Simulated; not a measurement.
**SrB2N4: from a guess to a relaxed structure**

Where does this trial cell of SrB2N4 go when cell and atoms are let free?

Computed with an electronic-structure code (DFT PBE, scalar-relativistic, plane waves, PAW, unless a step's input says otherwise).

**1. The system as given**

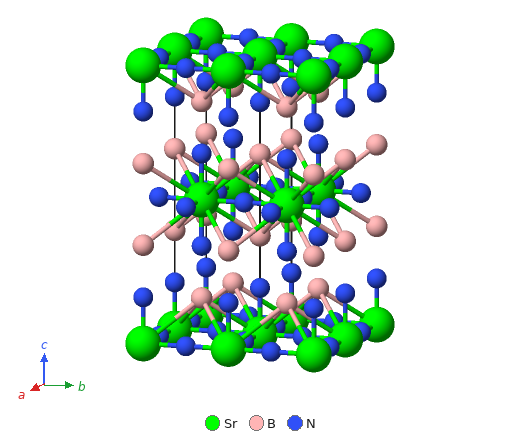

Start, viewed slightly off an axis; strontium green, boron pink, nitrogen blue. 2×2×1 cells are drawn. Atoms on the faces are drawn again on the opposite ones. The cell drawn here is the conventional one.

Coordinates:

```
CELL_PARAMETERS angstrom
-1.84820 1.84820 5.74527
1.84820 -1.84820 5.74527
1.84820 1.84820 -5.74527
ATOMIC_POSITIONS crystal
Sr 0.00000 0.00000 0.00000
B 0.35329 0.35329 0.00000
B 0.64671 0.64671 0.00000
N 0.00000 0.50000 0.50000
N 0.50000 0.00000 0.50000
N 0.16602 0.16602 0.00000
N 0.83398 0.83398 0.00000
```

Recipe of the guess: species swapped into a database cell of Ca2TiO4 (I4/mmm, No. 139), with B on the Ca sites, Sr on the Ti sites and N on the O sites. Its size is a rough estimate.

**2. A first look at the guess**

input.yaml

```yaml
crystal:
  lattice:
    - [-1.84819589, 1.84819589, 5.74527431]
    - [1.84819589, -1.84819589, 5.74527431]
    - [1.84819589, 1.84819589, -5.74527431]
  atoms:
    - { symbol: Sr, position: [0.0, 0.0, 0.0] }
    - { symbol: B, position: [0.35328501, 0.35328501, 0.0] }
    - { symbol: B, position: [0.64671499, 0.64671499, 0.0] }
    - { symbol: "N", position: [0.0, 0.5, 0.5] }
    - { symbol: "N", position: [0.5, 0.0, 0.5] }
    - { symbol: "N", position: [0.16601899, 0.16601899, 0.0] }
    - { symbol: "N", position: [0.83398101, 0.83398101, 0.0] }
basis:
  ecutwfc: 420
kpoints:
  mp_grid: { grid: [6, 6, 6] }
hamiltonian:
  xc: pbe
scf:
  occupations: { method: gaussian, width: 0.1 }
  lower_state_search: "off"
output:
  forces: true
  stress: true
  eigenvalues: true
```

On the command line:

```
$ dft run input.yaml --threads 1 --pin off --max-ram 2560MiB --backend cpu --events-out ev --progress --plain --runs-dir out
```

Log, shortened:

```text
Warning: RAYON_NUM_THREADS=1 ignored (pool sized by the plan → 1); use --threads N
[...]
Pseudopotentials: kind: paw
Pseudopotential: Sr, paw, valence charge 10, recommended cutoff 420 eV (normal), Sr.paw
Pseudopotential: B, paw, valence charge 3, recommended cutoff 420 eV (normal), B.paw
Pseudopotential: N, paw, valence charge 5, recommended cutoff 420 eV (normal), N.paw
Functional definition: PBE
[...]
Crystal: 7 atoms, lattice volume = 78.499 Å³
Basis set: ecut = 420 eV, 1559 PW (Γ), FFT grids on a1+a3, a2+a3, a3, exchange–correlation on 50×50×90 points (8 copies of the dense FFT grid, shifted against one another)
Bands: 25, of which v1, the nominal top of the filled ones, is band 18 counted from 1 (17 counted from 0)
[...]
E sigma→0 (E₀):  -5363.434316 eV
Entropy (-TS):   -0.027984 eV (-3.998 meV/atom)
Fermi energy:    6.813993 eV
[...]
--- Forces (eV/Å), atoms counted from 1 ---
  atom   1  Sr    -0.00000000     0.00000000     0.00000000
  atom   2  B      0.00000000     0.00000000    -1.32020051
  atom   3  B      0.00000000     0.00000000     1.32020051
  atom   4  N      0.00000000     0.00000000     0.00000000
  atom   5  N      0.00000000     0.00000000     0.00000000
  atom   6  N     -0.00000000    -0.00000000     7.40598226
  atom   7  N      0.00000000    -0.00000000    -7.40598226
[...]
--- Stress (GPa, compression-positive) ---
       35.390022       0.000000       0.000000
        0.000000      35.390022       0.000000
        0.000000       0.000000      10.994047
  P = ⅓ Tr σ = 27.2580 GPa (272.580 kbar)
--- Band table (eV; the first three rows and the last of 30) ---
[... band rows left out ...]
[...]
```

Wall time 1.9 s (1 thread of INTEL XEON PLATINUM 8581C at 2.30GHz (Emerald Rapids), shared host); peak memory 0.41 GiB.

Read-out: pressure 27.3 GPa, largest force 7.41 eV/Å, gap on this mesh none (metal). A cheap, loose relaxation comes first.

**3. Spin check on a coarse mesh**

input.yaml, as its differences from that of step 2:

```diff
@@ -9,6 +9,6 @@
     - { symbol: B, position: [0.64671499, 0.64671499, 0.0] }
-    - { symbol: "N", position: [0.0, 0.5, 0.5] }
-    - { symbol: "N", position: [0.5, 0.0, 0.5] }
-    - { symbol: "N", position: [0.16601899, 0.16601899, 0.0] }
-    - { symbol: "N", position: [0.83398101, 0.83398101, 0.0] }
+    - { symbol: "N", position: [0.0, 0.5, 0.5], spin: 1.0 }
+    - { symbol: "N", position: [0.5, 0.0, 0.5], spin: 1.0 }
+    - { symbol: "N", position: [0.16601899, 0.16601899, 0.0], spin: 1.0 }
+    - { symbol: "N", position: [0.83398101, 0.83398101, 0.0], spin: 1.0 }
 basis:
@@ -26 +26,4 @@
   eigenvalues: true
+  populations: true
+magnetization:
+  spin_polarized: true
```

On the command line:

```
$ dft run input.yaml --threads 1 --pin off --max-ram 2560MiB --backend cpu --events-out ev --progress --plain --runs-dir out
```

Log, shortened:

```text
[...]
SCF converged after 48 iterations
Stability not told: the SCF's own minimisation came to no verdict on its close; the lowest value that the minimisation read is 3.5e-2 (residual 4.8e-6): no lower mode is shown, and none is ruled out
Magnetization: 0.0002 μB (18.0001 up, 17.9999 down)
Absolute magnetization: 0.0002 μB (∫|ρ↑−ρ↓|, with the PAW one-centre terms)
[...]
  P = ⅓ Tr σ = 27.2580 GPa (272.580 kbar)
--- Band table (eV; the first three rows and the last of 60) ---
[... band rows left out ...]
[...]
--- Löwdin populations: 7 sites ---
  site symbol       q [e]    m [muB]
     0     Sr      7.4355     0.0000
     1      B      2.7643    -0.0000
     2      B      2.7643    -0.0000
     3      N      5.7527     0.0000
     4      N      5.7527     0.0000
     5      N      5.5006     0.0001
     6      N      5.5006     0.0001
  spilling = 0.014705 (of n_electrons = 36.000000)
```

Wall time 46 s (1 thread of INTEL XEON PLATINUM 8581C at 2.30GHz (Emerald Rapids), shared host); peak memory 0.6 GiB.

By site:

| atom | Löwdin electrons |
| --- | --- |
| Sr1 | 7.44 |
| B2 | 2.76 |
| B3 | 2.76 |
| N4 | 5.75 |
| N5 | 5.75 |
| N6 | 5.50 |
| N7 | 5.50 |

The Löwdin counts miss 0.53 of the 36 electrons, which the atomic orbitals do not span, so they are no charges.

The same cell is solved with trial moments on N. The largest site moment that stays is 0.00 μB and the cell's total 0.00 μB. The workflow keeps spin only above 0.25 μB on a site, so the next run goes without spin.

(Part 1 of 4 ends here.)
